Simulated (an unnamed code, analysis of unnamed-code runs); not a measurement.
# Migration in Li2CdCl4 (Imma): V_Li hop (4.4 Å), charge 0, part 5 of 5

Wanted: path and barrier of a jump of Li in Li2CdCl4 (Imma) at charge 0. The case: V_Li hop (4.4 Å), in a cell of 56 host atoms with 1 Li taken out.

unnamed code; plane-wave PAW DFT, PBEsol; nudged elastic band between two relaxed defect structures.

So far, barrier forward (eV): step 4 (nudged elastic band, charge 0, PBEsol) 0.0867; step 6 (barrier from single points, PBEsol, denser k-mesh) 0.0851; step 8 (barrier from single points, r2SCAN) 0.110.

**11. Single point at the end point, HSE06**

The same for the end of the band.

This step: plane-wave PAW DFT, HSE06; single point of a defect supercell on a structure of the PBEsol path.

File q0_M1.end.hse06/input.yaml:

```yaml
crystal:
  lattice:
    - [0.0, 7.62069338, 10.46883164]
    - [7.38023042, 0.0, 10.46883164]
    - [7.38023042, 7.62069338, 0.0]
  atoms:
    - { symbol: Li, position: [0.19459644, 0.44657095, 0.05401284] }
    - { symbol: Li, position: [0.69535988, 0.945799, 0.55462772] }
[... 4 atom lines left out ...]
    - { symbol: Li, position: [0.87738113, 0.37365722, 0.37207654] }
[... 7 atom lines left out ...]
    - { symbol: Li, position: [0.44950883, 0.69572302, 1.29978263] }
[... 2 atom lines left out ...]
    - { symbol: Cd, position: [0.50140357, 0.50376592, -0.00393133] }
    - { symbol: Cd, position: [0.74995174, 0.75065711, 0.24626025] }
[... 2 atom lines left out ...]
    - { symbol: Cd, position: [0.50342391, -0.00293572, 6.443e-05] }
    - { symbol: Cd, position: [0.7535429, 0.25157483, 0.24847482] }
[... 2 atom lines left out ...]
    - { symbol: Cl, position: [0.63658999, 0.61919254, 0.38343753] }
[... 6 atom lines left out ...]
    - { symbol: Cl, position: [0.36586838, 0.88983257, 0.11296804] }
[... 3 atom lines left out ...]
    - { symbol: Cl, position: [0.49978978, 0.49666974, 0.24959111] }
[... 5 atom lines left out ...]
    - { symbol: Cl, position: [0.74712682, 0.75831654, 1.00256503] }
[... 3 atom lines left out ...]
    - { symbol: Cl, position: [0.88518979, 0.35674652, 0.14416176] }
[... 6 atom lines left out ...]
    - { symbol: Cl, position: [0.60583382, 0.63604901, 0.86484346] }
    - { symbol: Cl, position: [0.86261074, 0.88411753, 0.11928676] }
basis:
  ecutwfc: 420
  xc_grid: 2
hamiltonian:
  xc: hse06
kpoints:
  mp_grid: { grid: [1, 1, 1], shift: [0.25, 0.25, 0.25] }
magnetization:
  spin_polarized: true
  initial_magnetization: 1
  spin_locking: { lock_magnetization: hard }
scf:
  occupations: { method: fermi_dirac, width: 0.01 }
  max_iter: 150
output:
  forces: true
  eigenvalues: true
checkpoint:
  write: "../q0_M1.end.hse06.run"
  compress: false
  write_wavefunctions: false
  write_every: 100000
```

On the command line:

```sh
$ dft run input.yaml --threads 4 --pin off --max-ram 14131MiB --backend cpu --events-out ev --progress --plain --runs-dir out
```

Numbers of over 12 decimals in the logs are rounded to 6 here.

The log of the run:

```text
[... repeated set-up lines and file paths are left out, and long positions are rounded to six places ...]
Warning: kpoints.mp_grid.shift: disabling space-group detection — at a shift other than 0 and half a step a hybrid functional's run that is held to the crystal's symmetry can end above its lowest state, and by default nothing tells of it, so the full k-mesh [...]
exact exchange: scf.exx.singularity resolves to wigner_seitz, which cuts the screened interaction at the faces of the exchange supercell's Wigner-Seitz cell, so that each pair interacts once, at the shortest of its separations (the periodic images that this [...]
Engine: dft, x86_64-unknown-linux-gnu
Pseudopotentials: kind: paw
Pseudopotential: Li, paw, valence charge 3, recommended cutoff 420 eV (normal), Li.paw
Pseudopotential: Cd, paw, valence charge 20, recommended cutoff 420 eV (normal), Cd.paw
Pseudopotential: Cl, paw, valence charge 7, recommended cutoff 420 eV (normal), Cl.paw
[...]
Per-site moments (μB) at R_I (Å): [(-5.1335264853098846e-5, 0.975459), (-3.6419011801306377e-5, 0.976013), (-0.00015636, 0.975413), [... 52 left out ...]
Free energy (F): -103729.715229 eV
Harris-Foulkes:  -103729.715229 eV  (|F-HF|=3.93e-10)
Internal energy: -103729.710681 eV  (E = F + TS)
E sigma→0 (E₀):  -103729.712955 eV
Entropy (-TS):   -0.004549 eV (-0.083 meV/atom)
Fermi energy:    2.531607 (↑ 4.578938, ↓ 2.530704) eV
--- Per-component energies (eV) ---
  E_band       = -6385.483873
  E_kinetic    = 9535.584330
  E_local      = -48904.600886  (includes V_loc(G=0)·N_el)
  E_nonlocal   = 699.471865
  E_hartree    = 21305.100075
  E_xc         = -5008.374213
  E_vxc        = -5892.321654  (∫ρ·V_xc dr)
  E_paw        = -54093.331970  (= ΣΔE_a)
  E_vpaw       = -4433.820659  (= ΣTr[D̂ρ^β])
  E_aug_tail   = 0.003188  (compensation charges beyond the density's cutoff)
  E_ewald      = -27255.190228
  E_core_change = -8.372842  (= ΣΔE_core)
  E_smearing   = -0.004549  (= −TS)
  E_closure    = 0.000000  (closes the sum)
  Σ components = -103729.715229   (vs F -103729.715229, Δ=0.00e0)
End of that report.
Error: SIGTERM received: cancelled by the caller after 2 completed SCF iterations
[key lines of the parts left out:]
Magnetization: 1.0000 μB (215.0000 up, 214.0000 down)
```

It took 3 min on 4 threads of Intel Xeon Platinum 8124M at 3.00GHz (Skylake/Cascade Lake), shared host; peak memory 3.8 GiB.

The run was cut off at its time limit.

The program's message: “Error: SIGTERM received: cancelled by the caller after 2 completed SCF iterations”

**12. Single point at the top of the path, PBEsol**

A single point at the top of the band gives the levels near the gap and the populations there.

This step: plane-wave PAW DFT, PBEsol; single point of a defect supercell on a structure of the PBEsol path.

File q0_M1.top.probe/input.yaml:

```yaml
crystal:
  lattice:
    - [0.0, 7.62069338, 10.46883164]
    - [7.38023042, 0.0, 10.46883164]
    - [7.38023042, 7.62069338, 0.0]
  atoms:
    - { symbol: Li, position: [0.19385114, 0.44710118, 0.05485199] }
    - { symbol: Li, position: [0.69411766, 0.94694315, 0.55492225] }
[... 4 atom lines left out ...]
    - { symbol: Li, position: [0.87842951, 0.37226598, 0.37355046] }
[... 7 atom lines left out ...]
    - { symbol: Li, position: [0.51928582, 0.67146761, 1.22997764] }
[... 2 atom lines left out ...]
    - { symbol: Cd, position: [0.50097024, 0.50191598, -0.00487132] }
    - { symbol: Cd, position: [0.75110473, 0.75120716, 0.24826741] }
[... 2 atom lines left out ...]
    - { symbol: Cd, position: [0.50138204, 0.00071172, -0.00086511] }
    - { symbol: Cd, position: [0.75449498, 0.24830371, 0.24854446] }
[... 2 atom lines left out ...]
    - { symbol: Cl, position: [0.6398368, 0.61766675, 0.38352449] }
[... 6 atom lines left out ...]
    - { symbol: Cl, position: [0.36586266, 0.89160748, 0.10957807] }
[... 3 atom lines left out ...]
    - { symbol: Cl, position: [0.50143809, 0.49468436, 0.24807152] }
[... 5 atom lines left out ...]
    - { symbol: Cl, position: [0.74289238, 0.75658315, 1.00686983] }
[... 3 atom lines left out ...]
    - { symbol: Cl, position: [0.88035726, 0.36050018, 0.14522009] }
[... 6 atom lines left out ...]
    - { symbol: Cl, position: [0.60497292, 0.63600048, 0.86966858] }
    - { symbol: Cl, position: [0.86312158, 0.88371186, 0.11871336] }
basis:
  ecutwfc: 420
  xc_grid: 2
hamiltonian:
  xc: pbesol
kpoints:
  mp_grid: { grid: [1, 1, 1], shift: [0.25, 0.25, 0.25] }
magnetization:
  spin_polarized: true
  initial_magnetization: 1
  spin_locking: { lock_magnetization: hard }
scf:
  occupations: { method: fermi_dirac, width: 0.01 }
  max_iter: 150
output:
  forces: true
  eigenvalues: true
  eigenstates: { localisation: true }
  populations: true
  write_density: true
  write_potential: true
  volumetric_format: npy
  elf: true
checkpoint:
  write: "../q0_M1.top.probe.run"
  compress: false
  write_wavefunctions: false
  write_every: 100000
```

The log of the run:

```text
[...]
Crystal: 55 atoms, lattice volume = 1177.586 Å³
Basis set: ecut = 420 eV, 23051 PW (Γ), exchange–correlation on 180×180×144 points (8 copies of the dense FFT grid, shifted against one another)
Bands: 270, of which v1, the nominal top of the filled ones, is band 215 counted from 1 (214 counted from 0)
Symmetry: 1 space group operations
[...]
k-points: 1
[...]
Starting moments: Σ|m| = 1 μB on 55 of 55 sites
[...]
SCF iter   1: F=—  HF=-102579.078692 eV  |F-HF|=—  |Δ(HF+E_count)|=         —  Δρ=4.20e-2 (↑4.06e-2 ↓4.20e-2)  dr2=1.04e2  dr2_m=6.97e-2  M=1.000 μB ∫|m|=1.015 μB  β_m=0.30  ethr=3.10e-3  ⟨swp⟩=6.0  Hψ=2074  notcnv=0  defer=88
[...]
[... 3 atoms left out ...]
  atom  47  Cl     0.00010498    -0.00018734     0.00212215
[...]
atom  54  Cl    -0.00146859     0.00048123     0.00135543
  [... 1 atom left out ...]
  max |Σ_I F_I| component: 1.11e-5 eV/Å
--- Band table (eV) ---
[...]
--- Löwdin populations: 55 sites ---
  site symbol       q [e]    m [muB]
     0     Li      2.3250    -0.0003
     1     Li      2.3250    -0.0004
[...]
14     Li      2.3179    -0.0005
[...]
17     Cd     18.6331     0.0121
    18     Cd     18.6390     0.0061
[...]
22     Cd     18.6351     0.0104
[...]
25     Cl      7.5754     0.0378
[...]
32     Cl      7.5815     0.0293
  [... 3 atoms left out ...]
    36     Cl      7.5729     0.0298
  [... 5 atoms left out ...]
    42     Cl      7.5456     0.0317
  [... 3 atoms left out ...]
    46     Cl      7.5395     0.0789
  [... 6 atoms left out ...]
    53     Cl      7.5357     0.0865
  [... 1 atom left out ...]
  spilling = 0.005588 (of n_electrons = 429.000000)
[key lines of the parts left out:]
SCF converged after 17 iterations
Magnetization: 1.0000 μB (215.0000 up, 214.0000 down)
Free energy (F): -102542.981782 eV
Fermi energy:    2.463606 (↑ 4.455833, ↓ 2.461582) eV
```

Wall time 53 s (4 threads); peak memory 3.4 GiB; 3.4 min of CPU time.

This step gave:

* free energy: -102542.9818 eV
* smearing term TS: 0.004585 eV
* total moment: 1 μB
* integral of the absolute spin density: 1.087 μB
* spin contamination: 3.03e-4

From eigenstates.tsv, first k-point; energies on the run's zero. The participation number counts the atoms that a state is spread over, of 55; bands count from 0.

```csv
spin,band,energy (eV),occupation,participation,largest share on,share
down,208,2.247,1.00,14.7,Cl54,0.13
down,209,2.299,1.00,21.6,Cl43,0.11
down,210,2.343,1.00,28.8,Cl47,0.07
down,211,2.379,1.00,25.1,Cl43,0.10
down,212,2.405,1.00,23.5,Cl48,0.10
down,213,2.433,0.94,21.9,Cl47,0.14
down,214,2.489,0.06,30.9,Cl54,0.08
down,215,6.496,0.00,34.2,Cd19,0.05
down,216,6.966,0.00,30.1,Cd21,0.06
down,217,7.514,0.00,23.6,Cd19,0.11
down,218,7.525,0.00,22.1,Cd17,0.12
up,209,2.257,1.00,21.4,Cl54,0.13
up,210,2.293,1.00,30.3,Cl48,0.06
up,211,2.338,1.00,25.3,Cl43,0.09
up,212,2.366,1.00,31.2,Cl43,0.06
up,213,2.382,1.00,26.3,Cl48,0.08
up,214,2.426,1.00,35.1,Cl54,0.05
up,215,6.486,0.00,34.1,Cd19,0.05
up,216,6.954,0.00,30.0,Cd21,0.06
up,217,7.499,0.00,24.8,Cd19,0.10
up,218,7.510,0.00,22.2,Cd17,0.12
up,219,7.592,0.00,25.1,Cd23,0.09
```

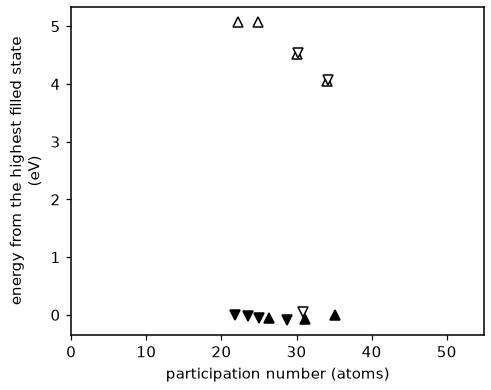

States next to the filling edge at the first k-point: energy against spread. Filled marks are occupied, open marks empty; triangles up and down are the spins.

Under PBEsol at one point at (¼, ¼, ¼), the highest filled state is spin down, spread over 22 of 55 atoms, and the lowest empty one, 0.06 eV above it, is spin down, spread over 31 of 55 atoms.

Löwdin populations of the atoms near the centre, and their excess over far atoms of the same element, which can also hold differences between inequivalent host sites (the log counts sites from 0):

```
atom  distance from the centre (Å)  electrons  excess
Li15                          1.27      2.318  -0.019
Cl37                          2.64      7.573  -0.009
Cl43                          2.64      7.546  -0.036
Cl54                          2.77      7.536  -0.046
Cl47                          2.77      7.539  -0.042
Cl26                          2.79      7.575  -0.006
Cl33                          2.80      7.581   0.000
Cd23                          3.71     18.635  -0.005
```

The largest moments in the atoms' spheres: Cl54 0.07, Cl47 0.06, Cl25 0.03, Cl53 0.03, Cl48 0.03, Cl24 0.03 μB.

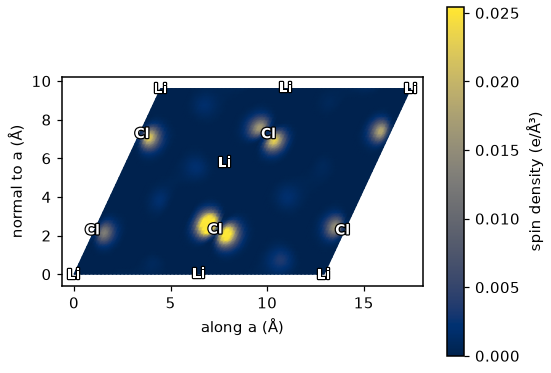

Spin density in the ac plane at fractional y = 0.624, through the centre, with atoms of Li and Cl within 0.45 Å of it.

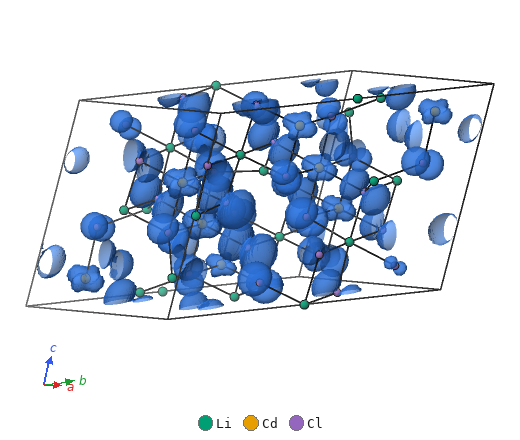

Surface of spin density = 0.0032 e/Å³, which holds about 70 % of the integral of its size. Bonds to atoms that aren't drawn are left out.

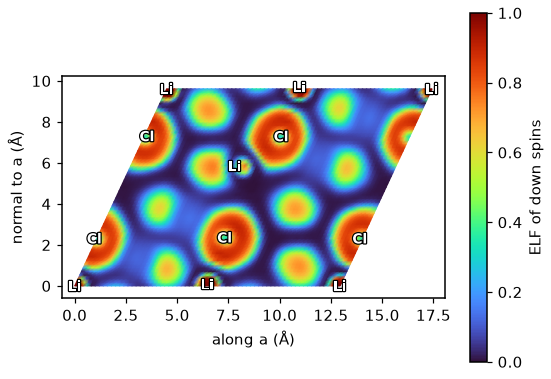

ELF of down spins in the ac plane at fractional y = 0.624, through the centre, with atoms of Li and Cl within 0.45 Å of it. It is the smooth field of the valence electrons, not physical close to the nuclei.

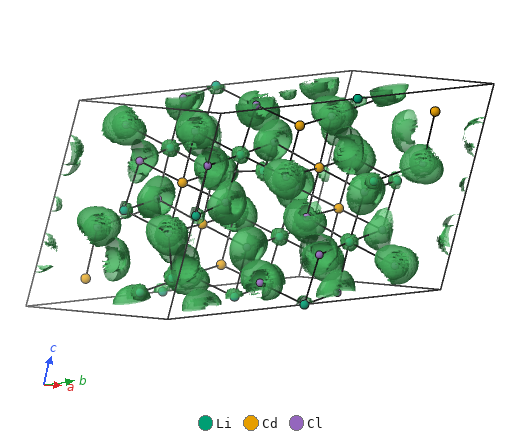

Surface of ELF of down spins = 0.85. Bonds to atoms that aren't drawn are left out.

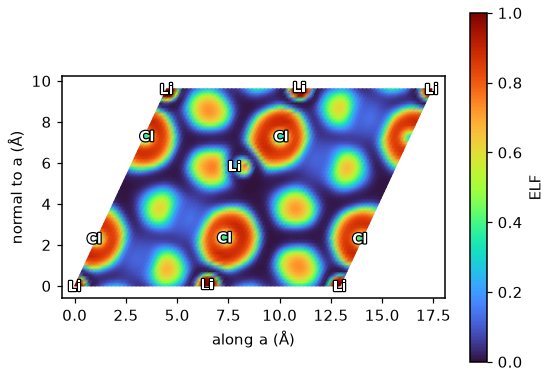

ELF in the ac plane at fractional y = 0.624, through the centre, with atoms of Li and Cl within 0.45 Å of it. It is the smooth field of the valence electrons, not physical close to the nuclei.

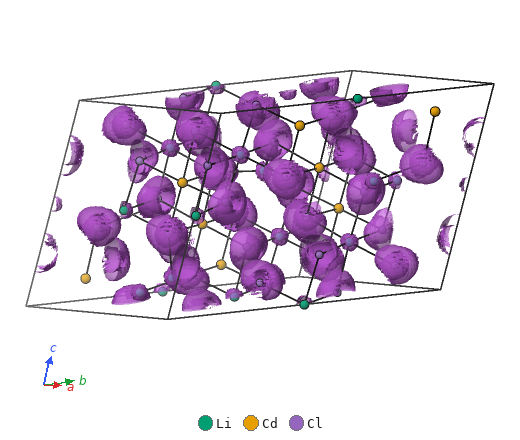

Surface of ELF = 0.85. Bonds to atoms that aren't drawn are left out.

**13. Summary of results**

| Property | Result |
| --- | --- |
| barrier forward | 0.09 eV (in doubt, see below) |
| barrier backward | 0.09 eV |
| end less start | 0.00 eV |
| hop length | 4.25 Å |
| band iterations, as the log counts them | 5 |
| barrier from single points, PBEsol, denser k-mesh | 0.09 eV (in doubt, see below) |
| barrier from single points, r2SCAN | 0.11 eV (in doubt, see below) |

In words: The top of the band lies 0.09 eV above the start and 0.09 eV above the end, which are alike in energy and neighbours. Image 3 lies 0.017 eV under the start, so a lower structure than the start lies on the path, and the climb from it is at least 0.10 eV. Across functionals on this path (PBEsol 0.087 and r2SCAN 0.110 eV) the forward values spread by 0.024 eV. The order of the top as a saddle was not checked for all atoms, so a bent path could be lower. Keep in mind: one k-point off the zone centre stands for the whole zone; PBEsol makes the gap too small and tends to spread out bound carriers; spin–orbit coupling, which can matter with heavy atoms, is left out.

[Logs are printed without paths, hosts, clocks, repeated set-up lines and the standing remarks that a program may print on its own settings, such as how far it seeks lower states.]

[Hosts, paths, dates, database ids (printed as entryN), source tags and the programs' standing remarks are cut or masked in the printed files.]
